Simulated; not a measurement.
## Geometry relaxation, with input and output: Al$_{8}$In$_{8}$Sb$_{16}$F (charge −1) (part 1 of 3)

- system: Al$_{8}$In$_{8}$Sb$_{16}$F (defect cell, 33 atoms in the cell, total charge −1)
- method: DFT PBE, scalar-relativistic, plane waves, PAW, no spin polarisation

The structure derives from a Materials Project entry. It belongs to a series of runs on one base structure; here: F interstitial, charge -1, atoms relaxed at the host's cell.

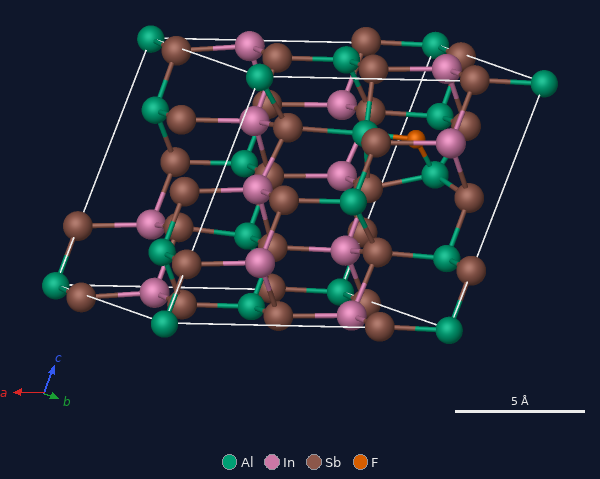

Figure 1. The starting structure (ball-and-stick view of the cell of the calculation, seen at an oblique angle). An atom can appear more than once, as a periodic image.

### Input
```yaml
crystal:
  lattice:
    - [0.0, 9.0766373438, 6.4307108723]
    - [9.0766373438, 0.0, -6.4307108723]
    - [-9.0766373438, 0.0, -6.4307108723]
  atoms:
    - { symbol: Al, position: [-0.0063695904, 0.2463979998, 0.7460499181] }
    - { symbol: Al, position: [0.50577266, 1.0010906359, 0.503573133] }
    - { symbol: Al, position: [0.0630492319, 0.5501551241, 0.5548305659] }
    - { symbol: Al, position: [-0.0042229565, -0.0062849508, 0.9947690645] }
    - { symbol: Al, position: [0.4404480692, 0.7375347416, 0.7405070516] }
    - { symbol: Al, position: [0.503103204, 0.2473060087, 0.2483651446] }
    - { symbol: Al, position: [-0.0063567687, 0.7449962032, 0.2474531391] }
    - { symbol: Al, position: [0.5057819893, 0.5025202552, 1.0021485708] }
    - { symbol: In, position: [0.2494173961, 0.2331125478, 0.4966739093] }
    - { symbol: In, position: [0.7526602494, 0.0112915853, 0.251848661] }
    - { symbol: In, position: [0.2494198661, 0.4956288574, 0.2341547044] }
    - { symbol: In, position: [0.2474115121, 0.0078631287, 0.7489300181] }
    - { symbol: In, position: [0.7461824843, 0.7474377772, 0.508944411] }
    - { symbol: In, position: [0.7526648907, 0.2507953528, 0.012356171] }
    - { symbol: In, position: [0.2512950508, 0.7521071124, 0.0107405511] }
    - { symbol: In, position: [0.746191975, 0.5078944356, 0.7485025216] }
    - { symbol: Sb, position: [0.2484056147, 0.4818356418, 0.4850135529] }
    - { symbol: Sb, position: [0.7697221953, 0.2808269523, 0.2818881017] }
    - { symbol: Sb, position: [0.2496947981, 0.7605782636, 0.267921796] }
    - { symbol: Sb, position: [0.2496902358, 0.2668877035, 0.7616292415] }
    - { symbol: Sb, position: [0.7496639622, 0.0030990065, 0.5041676359] }
    - { symbol: Sb, position: [0.7496675243, 0.5031107453, 0.0041584004] }
    - { symbol: Sb, position: [0.245385791, 0.0006599791, 0.0041778113] }
    - { symbol: Sb, position: [0.7293088118, 0.7604833361, 0.7615377259] }
    - { symbol: Sb, position: [-0.0054894777, 0.9837488433, 0.2352010824] }
    - { symbol: Sb, position: [0.5016667353, 0.7424656309, 1.000895112] }
    - { symbol: Sb, position: [-0.0054944691, 0.2341431979, 0.9848041307] }
    - { symbol: Sb, position: [-0.0037023465, 0.7439685497, 0.4927623176] }
    - { symbol: Sb, position: [0.5042931864, 0.4889745012, 0.2396742351] }
    - { symbol: Sb, position: [0.5042134936, 0.9978082946, 0.7434370565] }
    - { symbol: Sb, position: [-0.0052079025, 0.4908103582, 0.7449005279] }
    - { symbol: Sb, position: [0.5042970317, 0.2386246291, 0.4900382873] }
    - { symbol: F, position: [0.2501716845, 0.7195165704, 0.720559427] }
  host:
    lattice:
      - [4.5383186719, 0.0, 0.0]
      - [0.0, 4.5383186719, 0.0]
      - [0.0, 0.0, 6.4307108723]
    atoms:
      - { symbol: Al, position: [0.0, 0.0, 0.0] }
      - { symbol: In, position: [0.5, 0.5, 0.5] }
      - { symbol: Sb, position: [0.0, 0.5, 0.2323865337] }
      - { symbol: Sb, position: [0.5, 0.0, 0.7676134663] }
total_charge: -1
basis:
  ecutwfc: 420
  xc_grid: 2
kpoints:
  mp_grid: { grid: [2, 2, 2], shift: [0.5, 0.5, 0.5] }
hamiltonian:
  xc: pbe
scf:
  occupations: { method: gaussian, width: 0.02 }
output:
  forces: true
  stress: false
  eigenvalues: true
  charged_corrections:
    defect_position: [0.25, 0.75, 0.75]
    epsilon: [[18.0148, 0.0, 0.0], [0.0, 18.0148, 0.0], [0.0, 0.0, 16.9512]]
  write_density: true
  write_potential: true
  elf: true
  volumetric_format: npy
relax:
  adjacent_minimum: "off"
  f_tol: 0.025
  max_steps: 45
```

Run on 4 threads of Intel Xeon (Granite Rapids), 16 GiB of memory available, shared host.

Launch command:
```bash
dft run input.yaml --threads 4 --pin off --max-ram 10240MiB --backend cpu --events-out ev --progress --plain --runs-dir out
```

### Output
```
Engine: dft, x86_64-unknown-linux-gnu
Pseudopotentials: kind: paw
Pseudopotential: Al, paw, valence charge 3, recommended cutoff 420 eV (normal), Al.paw
Pseudopotential: In, paw, valence charge 13, recommended cutoff 420 eV (normal), In.paw
Pseudopotential: Sb, paw, valence charge 15, recommended cutoff 420 eV (normal), Sb.paw
Pseudopotential: F, paw, valence charge 7, recommended cutoff 420 eV (normal), F.paw
Functional definition: PBE
  parameter kappa = 0.804
  parameter beta = 0.06672455060314922
  exchange = pbe_x(kappa = kappa, mu = beta*pi^2/3)
  correlation = pbe_c(beta = beta)
Crystal: 33 atoms, lattice volume = 1059.593 Å³
Basis set: ecut = 420 eV, 20833 PW (Γ), exchange–correlation on 150×150×150 points (8 copies of the dense FFT grid, shifted against one another)
Bands: 226, of which v1, the nominal top of the filled ones, is band 188 counted from 1 (187 counted from 0)
Symmetry: 1 space group operations
Space group: P1 (ITA 1), of the structure as read, at distance tolerance 1.0e-4 Å
k-points: 4 of 8 (time reversal used)
Non-local potential: Al, projectors of the file, l = 0: 2, l = 1: 2, l = 2: 1
Non-local potential: In, projectors of the file, l = 0: 2, l = 1: 2, l = 2: 2, l = 3: 2
Non-local potential: Sb, projectors of the file, l = 0: 2, l = 1: 2, l = 2: 2, l = 3: 2
Non-local potential: F, projectors of the file, l = 0: 2, l = 1: 2, l = 2: 1
PAW form: soft (Blöchl's): semilocal exchange-correlation on the pseudo side does not see the compensation charge
PAW one-centre angular grid: Al, 110 points (default); XC on 64 Gauss nodes
PAW one-centre angular grid: In, 590 points (default); XC on 64 Gauss nodes
PAW one-centre angular grid: Sb, 590 points (default); XC on 64 Gauss nodes
PAW one-centre angular grid: F, 110 points (default); XC on 64 Gauss nodes
Initial density: superposition of atomic densities (neutral atoms scaled as one to the charged cell's electrons: chi_scale 0, normalization atom), corrected by the library's trained network
Initial wavefunctions: pseudopotential atomic-orbital guess
Functional: x = pbe(κ = 0.804, μ = 0.2195149727645171), c = pbe(β = 0.06672455060314922)
SCF iter   1: F=—  HF=-153641.502184 eV  |F-HF|=—  |Δ(HF+E_count)|=         —  Δρ=6.24e-3  dr2=6.21e-1  ethr=1.77e-3  ⟨swp⟩=6.2  Hψ=3582  notcnv=0  defer=50
preconditioner: auto → Resta (q_TF=auto, 2.296 Å⁻¹)  ε∞=3.3  [insulator: Δε(μ)=1.311 eV  Ē_g=10.930 eV  σ=0.020 eV  W_gap=1.00  n_scr=224 (ndim 8)  ℏωp=16.7 eV  f_vac=0.063  D(μ)=0.00/eV (n_scr^D=0)  ε∞_Penn≈3.3]
SCF iter   2: F=—  HF=-153641.260216 eV  |F-HF|=—  |Δ(HF+E_count)|=   2.42e-1  Δρ=2.40e-3  dr2=1.00e-1  ethr=1.65e-4  ⟨swp⟩=4.0  Hψ=1811  notcnv=0  defer=127
SCF iter   3: F=—  HF=-153641.223778 eV  |F-HF|=—  |Δ(HF+E_count)|=   3.64e-2  Δρ=8.39e-4  dr2=8.54e-3  ethr=2.67e-5  ⟨swp⟩=2.8  Hψ=1563  notcnv=0  defer=127
SCF iter   4: F=—  HF=-153641.222628 eV  |F-HF|=—  |Δ(HF+E_count)|=   1.15e-3  Δρ=5.06e-4  dr2=2.56e-3  ethr=2.27e-6  ⟨swp⟩=3.0  Hψ=1241  notcnv=0  defer=127
SCF iter   5: F=—  HF=-153641.222604 eV  |F-HF|=—  |Δ(HF+E_count)|=   2.36e-5  Δρ=1.27e-4  dr2=2.44e-4  ethr=6.80e-7  ⟨swp⟩=2.0  Hψ=1456  notcnv=0  defer=127
SCF iter   6: F=—  HF=-153641.222715 eV  |F-HF|=—  |Δ(HF+E_count)|=   1.11e-4  Δρ=4.90e-5  dr2=4.03e-5  ethr=6.48e-8  ⟨swp⟩=2.0  Hψ=1209  notcnv=0  defer=127
SCF iter   7: F=-153641.222793 eV  HF=-153641.222791 eV  |F-HF|=2.51e-6  |Δ(HF+E_count)|=   7.54e-5  Δρ=1.26e-5  dr2=3.01e-6  ethr=4.16e-9  ⟨swp⟩=20.5  Hψ=9602  notcnv=0
SCF 1 converged in 7 iterations: F = -153641.222793 eV  dr2 = 3.01e-6
  greatest PAW one-centre occupation: 0.995 electrons in one spin orbital (limit 2), on the Sb atom at site 17 (counted from 0), in its partial waves of l = 2
relax step   1: F+E_penalty+E_count = -153641.22279323 eV  Δ(F+E_penalty+E_count) = +0.000e0 eV  max|allowed force component| = 3.320e-1 eV/Å  Δτ_max = 0.0000 Å  (7 SCF iters, dr2 threshold 1.56e-5 eV, accepted)
Initial density: handed on by an earlier stage of this run
Initial wavefunctions: those handed on with the density
iter 1 solved again at ethr=2.41e-5 eV; its pass at ethr=3.10e-3 eV (dr2=9.07e-2 eV) is discarded
SCF iter   1: F=—  HF=-153641.194825 eV  |F-HF|=—  |Δ(HF+E_count)|=         —  Δρ=3.07e-3  dr2=9.17e-2  ethr=2.41e-5  ⟨swp⟩=2.0  Hψ=2931  notcnv=0  defer=127
preconditioner: auto → Resta (q_TF=auto, 2.296 Å⁻¹)  ε∞=3.3  [insulator: Δε(μ)=1.416 eV  Ē_g=11.048 eV  σ=0.020 eV  W_gap=1.00  n_scr=224 (ndim 8)  ℏωp=16.7 eV  f_vac=0.053  D(μ)=0.00/eV (n_scr^D=0)  ε∞_Penn≈3.3]
SCF iter   2: F=—  HF=-153641.174972 eV  |F-HF|=—  |Δ(HF+E_count)|=   1.99e-2  Δρ=1.51e-3  dr2=1.81e-2  ethr=2.41e-5  ⟨swp⟩=2.0  Hψ=1234  notcnv=0  defer=127
SCF iter   3: F=—  HF=-153641.172277 eV  |F-HF|=—  |Δ(HF+E_count)|=   2.70e-3  Δρ=3.60e-4  dr2=1.74e-3  ethr=4.81e-6  ⟨swp⟩=2.0  Hψ=1209  notcnv=0  defer=127
SCF iter   4: F=—  HF=-153641.172550 eV  |F-HF|=—  |Δ(HF+E_count)|=   2.73e-4  Δρ=1.00e-4  dr2=1.59e-4  ethr=4.64e-7  ⟨swp⟩=2.0  Hψ=1209  notcnv=0  defer=127
SCF iter   5: F=—  HF=-153641.172583 eV  |F-HF|=—  |Δ(HF+E_count)|=   3.36e-5  Δρ=5.42e-5  dr2=2.50e-5  ethr=4.22e-8  ⟨swp⟩=2.0  Hψ=1271  notcnv=0  defer=127
SCF iter   6: F=—  HF=-153641.172591 eV  |F-HF|=—  |Δ(HF+E_count)|=   7.86e-6  Δρ=3.03e-5  dr2=7.25e-6  ethr=1.83e-9  ⟨swp⟩=19.2  Hψ=8759  notcnv=0
SCF iter   7: F=-153641.172593 eV  HF=-153641.172592 eV  |F-HF|=5.92e-7  |Δ(HF+E_count)|=   1.33e-6  Δρ=5.41e-6  dr2=4.68e-7  ethr=1.83e-9  ⟨swp⟩=11.0  Hψ=6436  notcnv=0
SCF 2 converged in 7 iterations: F = -153641.172593 eV  dr2 = 4.68e-7
  Residual-converged pass: ⟨swp⟩=1.8  Hψ=923  notcnv=0  max |occ|·‖R‖ = 6.7e-9 eV (tolerance 1.0e-8 eV)  dr2=4.68e-7  dr2_onsite=9.88e-9  max |Δocc| = 0.0e0
relax step   2: F+E_penalty+E_count = -153641.17259292 eV  Δ(F+E_penalty+E_count) = +5.020e-2 eV  max|allowed force component| = 4.434e-1 eV/Å  Δτ_max = 0.1268 Å  (7 SCF iters, dr2 threshold 6.89e-6 eV, rejected (line search))
SCF iter   1: F=—  HF=-153641.281487 eV  |F-HF|=—  |Δ(HF+E_count)|=         —  Δρ=2.63e-3  dr2=5.92e-2  ethr=1.58e-4  ⟨swp⟩=5.0  Hψ=2077  notcnv=0  defer=127
preconditioner: auto → Resta (q_TF=auto, 2.296 Å⁻¹)  ε∞=3.3  [insulator: Δε(μ)=1.398 eV  Ē_g=11.054 eV  σ=0.020 eV  W_gap=1.00  n_scr=224 (ndim 8)  ℏωp=16.7 eV  f_vac=0.053  D(μ)=0.00/eV (n_scr^D=0)  ε∞_Penn≈3.3]
SCF iter   2: F=—  HF=-153641.267535 eV  |F-HF|=—  |Δ(HF+E_count)|=   1.40e-2  Δρ=1.29e-3  dr2=1.29e-2  ethr=1.57e-5  ⟨swp⟩=2.0  Hψ=1461  notcnv=0  defer=127
SCF iter   3: F=—  HF=-153641.265038 eV  |F-HF|=—  |Δ(HF+E_count)|=   2.50e-3  Δρ=2.59e-4  dr2=7.96e-4  ethr=3.43e-6  ⟨swp⟩=2.2  Hψ=1203  notcnv=0  defer=127
SCF iter   4: F=—  HF=-153641.265059 eV  |F-HF|=—  |Δ(HF+E_count)|=   2.12e-5  Δρ=1.23e-4  dr2=1.46e-4  ethr=2.12e-7  ⟨swp⟩=2.0  Hψ=1209  notcnv=0  defer=127
SCF iter   5: F=—  HF=-153641.265069 eV  |F-HF|=—  |Δ(HF+E_count)|=   1.06e-5  Δρ=5.11e-5  dr2=2.06e-5  ethr=3.89e-8  ⟨swp⟩=3.0  Hψ=1219  notcnv=0  defer=127
SCF iter   6: F=—  HF=-153641.265312 eV  |F-HF|=—  |Δ(HF+E_count)|=   2.42e-4  Δρ=1.51e-5  dr2=2.45e-6  ethr=5.49e-9  ⟨swp⟩=3.0  Hψ=1218  notcnv=0  defer=127
SCF iter   7: F=—  HF=-153641.265314 eV  |F-HF|=—  |Δ(HF+E_count)|=   2.12e-6  Δρ=4.01e-6  dr2=3.00e-7  ethr=6.52e-10  ⟨swp⟩=2.0  Hψ=1209  notcnv=0  defer=127
SCF iter   8: F=-153641.265314 eV  HF=-153641.265314 eV  |F-HF|=2.54e-8  |Δ(HF+E_count)|=   3.22e-7  Δρ=1.17e-6  dr2=2.60e-8  ethr=2.66e-11  ⟨swp⟩=16.8  Hψ=6581  notcnv=0
SCF 3 converged in 8 iterations: F = -153641.265314 eV  dr2 = 2.60e-8
relax step   3: F+E_penalty+E_count = -153641.26531399 eV  Δ(F+E_penalty+E_count) = -4.252e-2 eV  max|allowed force component| = 3.415e-1 eV/Å  Δτ_max = 0.0634 Å  (8 SCF iters, accepted)
SCF iter   1: F=—  HF=-153641.287017 eV  |F-HF|=—  |Δ(HF+E_count)|=         —  Δρ=1.34e-3  dr2=1.61e-2  ethr=2.20e-5  ⟨swp⟩=4.0  Hψ=1812  notcnv=0  defer=127
preconditioner: auto → Resta (q_TF=auto, 2.296 Å⁻¹)  ε∞=3.3  [insulator: Δε(μ)=1.390 eV  Ē_g=11.046 eV  σ=0.020 eV  W_gap=1.00  n_scr=224 (ndim 8)  ℏωp=16.7 eV  f_vac=0.052  D(μ)=0.00/eV (n_scr^D=0)  ε∞_Penn≈3.3]
SCF iter   2: F=—  HF=-153641.282556 eV  |F-HF|=—  |Δ(HF+E_count)|=   4.46e-3  Δρ=6.22e-4  dr2=2.95e-3  ethr=4.28e-6  ⟨swp⟩=2.0  Hψ=1329  notcnv=0  defer=127
SCF iter   3: F=—  HF=-153641.282031 eV  |F-HF|=—  |Δ(HF+E_count)|=   5.25e-4  Δρ=2.03e-4  dr2=3.06e-4  ethr=7.84e-7  ⟨swp⟩=2.0  Hψ=1209  notcnv=0  defer=127
SCF iter   4: F=—  HF=-153641.281993 eV  |F-HF|=—  |Δ(HF+E_count)|=   3.80e-5  Δρ=8.06e-5  dr2=4.53e-5  ethr=8.15e-8  ⟨swp⟩=3.0  Hψ=1220  notcnv=0  defer=127
SCF iter   5: F=-153641.281991 eV  HF=-153641.281991 eV  |F-HF|=1.01e-8  |Δ(HF+E_count)|=   1.92e-6  Δρ=1.77e-5  dr2=4.23e-6  ethr=1.94e-9  ⟨swp⟩=19.2  Hψ=8667  notcnv=0
SCF 4 converged in 5 iterations: F = -153641.281991 eV  dr2 = 4.23e-6
relax step   4: F+E_penalty+E_count = -153641.28199100 eV  Δ(F+E_penalty+E_count) = -1.668e-2 eV  max|allowed force component| = 9.489e-2 eV/Å  Δτ_max = 0.0393 Å  (5 SCF iters, dr2 threshold 7.29e-6 eV, accepted)
SCF iter   1: F=—  HF=-153641.283151 eV  |F-HF|=—  |Δ(HF+E_count)|=         —  Δρ=2.74e-4  dr2=7.41e-4  ethr=5.42e-6  ⟨swp⟩=3.0  Hψ=1704  notcnv=0  defer=127
preconditioner: auto → Resta (q_TF=auto, 2.296 Å⁻¹)  ε∞=3.3  [insulator: Δε(μ)=1.392 eV  Ē_g=11.047 eV  σ=0.020 eV  W_gap=1.00  n_scr=224 (ndim 8)  ℏωp=16.7 eV  f_vac=0.052  D(μ)=0.00/eV (n_scr^D=0)  ε∞_Penn≈3.3]
SCF iter   2: F=—  HF=-153641.283015 eV  |F-HF|=—  |Δ(HF+E_count)|=   1.37e-4  Δρ=1.41e-4  dr2=1.50e-4  ethr=1.97e-7  ⟨swp⟩=2.0  Hψ=1331  notcnv=0  defer=127
SCF iter   3: F=—  HF=-153641.283256 eV  |F-HF|=—  |Δ(HF+E_count)|=   2.42e-4  Δρ=3.25e-5  dr2=1.28e-5  ethr=3.98e-8  ⟨swp⟩=2.0  Hψ=1209  notcnv=0  defer=127
SCF iter   4: F=—  HF=-153641.283257 eV  |F-HF|=—  |Δ(HF+E_count)|=   5.87e-7  Δρ=1.42e-5  dr2=1.72e-6  ethr=3.40e-9  ⟨swp⟩=2.0  Hψ=1209  notcnv=0  defer=127
SCF iter   5: F=-153641.283257 eV  HF=-153641.283257 eV  |F-HF|=1.82e-7  |Δ(HF+E_count)|=   6.70e-8  Δρ=6.64e-6  dr2=3.46e-7  ethr=1.85e-10  ⟨swp⟩=16.5  Hψ=6818  notcnv=0
SCF 5 converged in 5 iterations: F = -153641.283257 eV  dr2 = 3.46e-7
relax step   5: F+E_penalty+E_count = -153641.28325691 eV  Δ(F+E_penalty+E_count) = -1.266e-3 eV  max|allowed force component| = 1.118e-2 eV/Å  Δτ_max = 0.0206 Å  (5 SCF iters, dr2 threshold 6.95e-7 eV, accepted)
iter 1 solved again at ethr=9.25e-11 eV; its pass at ethr=3.10e-3 eV (dr2=3.48e-7 eV) is discarded
SCF iter   1: F=—  HF=-153641.283272 eV  |F-HF|=—  |Δ(HF+E_count)|=         —  Δρ=6.61e-6  dr2=3.47e-7  ethr=9.25e-11  ⟨swp⟩=1.0  Hψ=2112  notcnv=0
preconditioner: auto → Resta (q_TF=auto, 2.296 Å⁻¹)  ε∞=3.3  [insulator: Δε(μ)=1.391 eV  Ē_g=11.047 eV  σ=0.020 eV  W_gap=1.00  n_scr=224 (ndim 8)  ℏωp=16.7 eV  f_vac=0.052  D(μ)=0.00/eV (n_scr^D=0)  ε∞_Penn≈3.3]
SCF iter   2: F=-153641.283257 eV  HF=-153641.283257 eV  |F-HF|=2.35e-8  |Δ(HF+E_count)|=   1.50e-5  Δρ=2.37e-6  dr2=5.82e-8  ethr=2.66e-11  ⟨swp⟩=7.0  Hψ=5188  notcnv=0
SCF 6 converged in 2 iterations: F = -153641.283257 eV  dr2 = 5.82e-8
relax step   6: F+E_penalty+E_count = -153641.28325709 eV  Δ(F+E_penalty+E_count) = -1.855e-7 eV  max|allowed force component| = 1.122e-2 eV/Å  Δτ_max = 0.0000 Å  (2 SCF iters, accepted)
```

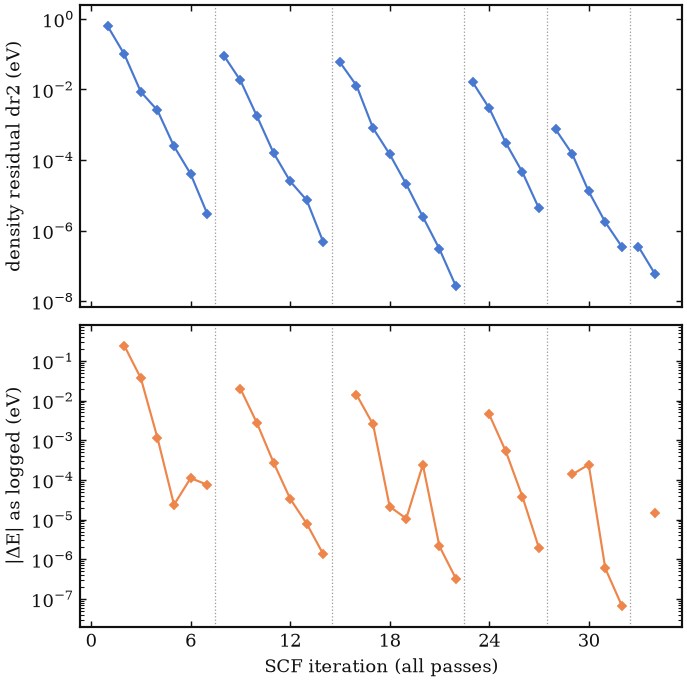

Figure 2. Convergence of the self-consistent field: density residual dr2 and size of the energy change against the SCF iteration. The dotted lines part the SCF passes of the relaxation: geometry steps, rejected trials and re-solves on a re-selected basis. The 6 passes take 2 to 8 iterations each, 34 in all.

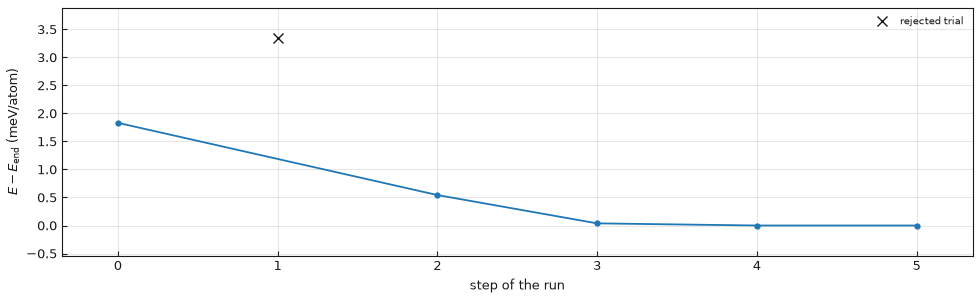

Figure 3. Progress of the relaxation, step by step (the first geometry is step 0 here and step 1 in the log).

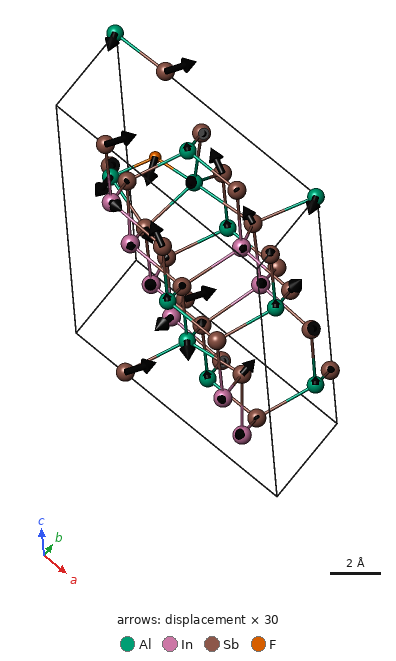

Figure 4. The starting structure with the displacements as black arrows, magnified 30 times (ball-and-stick view of the cell of the calculation, seen slightly off an axis). After 5 geometry steps the energy has fallen by 1.8 meV per atom. Largest force component: 0.33 eV/Å at the start, 0.011 eV/Å at the end. The line search rejected the trial step at point 1 (counted from 0) and went back. The largest move is that of Sb23, 0.048 Å. Largest moves by element: Sb 0.048 Å, F 0.044 Å, Al 0.043 Å, In 0.036 Å. The cell doesn't change. Distances before and after: In15–Sb23 2.812 → 2.871 Å, In12–Sb30 2.916 → 2.857 Å, Al3–Sb18 3.107 → 3.051 Å, Al6–Sb23 2.778 → 2.724 Å. Among the angles that change: Sb23–Al4–Sb24 118.5° → 121.0°, Al4–Sb23–Al6 113.8° → 115.8°, Al3–F33–Al5 121.2° → 123.2°. (Atoms are counted from 1 in the order of the input.)

```
SCF converged after 2 iterations
Free energy (F): -153641.283257 eV
Harris-Foulkes:  -153641.283257 eV  (|F-HF|=2.35e-8)
Internal energy: -153641.283257 eV  (E = F + TS)
E sigma→0 (E₀):  -153641.283257 eV
Fermi energy:    6.730658 eV
--- Per-component energies (eV) ---
  E_band       = -3929.826914
  E_kinetic    = 5643.428806
  E_local      = -43287.151701  (includes V_loc(G=0)·N_el)
  E_nonlocal   = 8903.199242
  E_hartree    = 18973.381857
  E_xc         = -4330.109136
  E_vxc        = -2662.181477  (∫ρ·V_xc dr)
  E_paw        = -110405.854809  (= ΣΔE_a)
  E_vpaw       = -10473.888706  (= ΣTr[D̂ρ^β])
  E_aug_tail   = 0.002228  (compensation charges beyond the density's cutoff)
  E_ewald      = -29138.179744
  E_smearing   = -0.000000  (= −TS)
  E_closure    = 0.000000  (closes the sum)
  E_deformation_potential = -11.836947  (in the stress; not in F)
  Σ components = -153641.283257   (vs F -153641.283257, Δ=0.00e0)
```

Run time: the PBE relaxation behind this (33 atoms in its input) took 1.9 min on 4 threads of Intel Xeon 6975P-C (Granite Rapids). The machine was shared, and the program was a development build.
